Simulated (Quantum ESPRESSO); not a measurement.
## ZrO2: pressure against volume, fitted and tested on a withheld row

The database entry behind the starting cell differs from later determinations by our own check (about 0.5 % short), so it need not match the best structure at ambient conditions.

System: ZrO2, 1 Zr and 2 O in the cell, space group Fm-3m. From the study “ZrO2 (Fm-3m): a volume series of phonon spectra”.

Method: DFT PBE, scalar-relativistic, plane waves, GBRV ultrasoft pseudopotentials (Quantum ESPRESSO 7.5). Settings shared by all rows: cutoff 45 Ry, 8×8×8 k-mesh, fixed occupations, SCF threshold 1.00e-12 Ry. Imaginary modes appear at V/V0 = 0.97, 0.985, 1, 1.015, 1.03 and 1.05, so too few stable volumes remain for a free-energy fit. The supercell is small, so only a few wavevectors are exact.

Each row is one run; the cell is scaled evenly and the fractional positions agree within 0.0002.

The table, with one value held back (times on 8 MPI ranks of Arm Neoverse V2, shared host):

```
volume (Å³/atom)  pressure (GPa)   time
          10.827            7.64    3 s
          10.995            3.65    3 s
          11.162           -0.03  2.9 s
          11.329           -3.44  3.1 s
          11.497           -6.59  3.4 s
           11.72               ?  3.5 s
```

Fit the rows given and predict the pressure at volume = 11.72 Å³/atom.

**Law.** The bulk modulus is B = −dP/d ln V, and it changes with volume, so the pressure is fitted as a parabola in u = ln(V/11.329). In symbols, P = c0 + c1 u + c2 u², with pressure in GPa.

**Fit.** Least squares on 5 rows gives c0 = -3.4355, c1 = -221.775 and c2 = 499.104.

```
volume (Å³/atom)          u  computed     fit  computed − fit
          10.827  -0.045323      7.64   7.641          -0.001
          10.995  -0.029925      3.65   3.648           0.002
          11.162  -0.014851     -0.03  -0.032           0.002
          11.329          0     -3.44  -3.436          -0.004
          11.497    0.01472     -6.59  -6.592           0.002
```

At V = 11.329, where u = 0, the slope gives B = −dP/d ln V = 222 GPa. The fit crosses zero pressure at u = -0.015, V = 11.16 Å³/atom.

**Prediction.** At volume = 11.72 Å³/atom, u = 0.033931, so the law predicts -10.386 GPa. The computed value is -10.43 GPa, 0.044 below the prediction (0.4 % of it). The row lies beyond the fitted rows, so this is an extrapolation. The miss is 17 times the rms residual of the fit, 0.003.

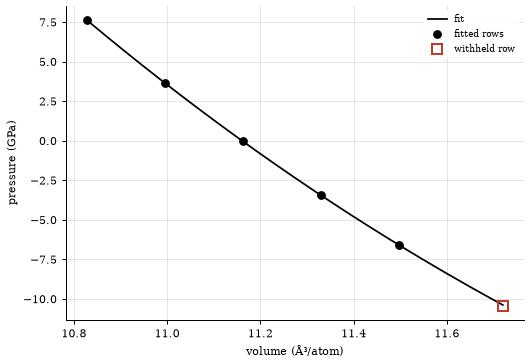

The rows, the fitted law and the withheld row.

[Logs are printed without paths, hosts, clocks, repeated set-up lines and the standing remarks that a program may print on its own settings, such as how far it seeks lower states.]

[Hosts, paths, dates, database ids (printed as entryN), source tags and the programs' standing remarks are cut or masked in the printed files.]

[A step with changed settings may run another functional than the one named; its input shows which.]
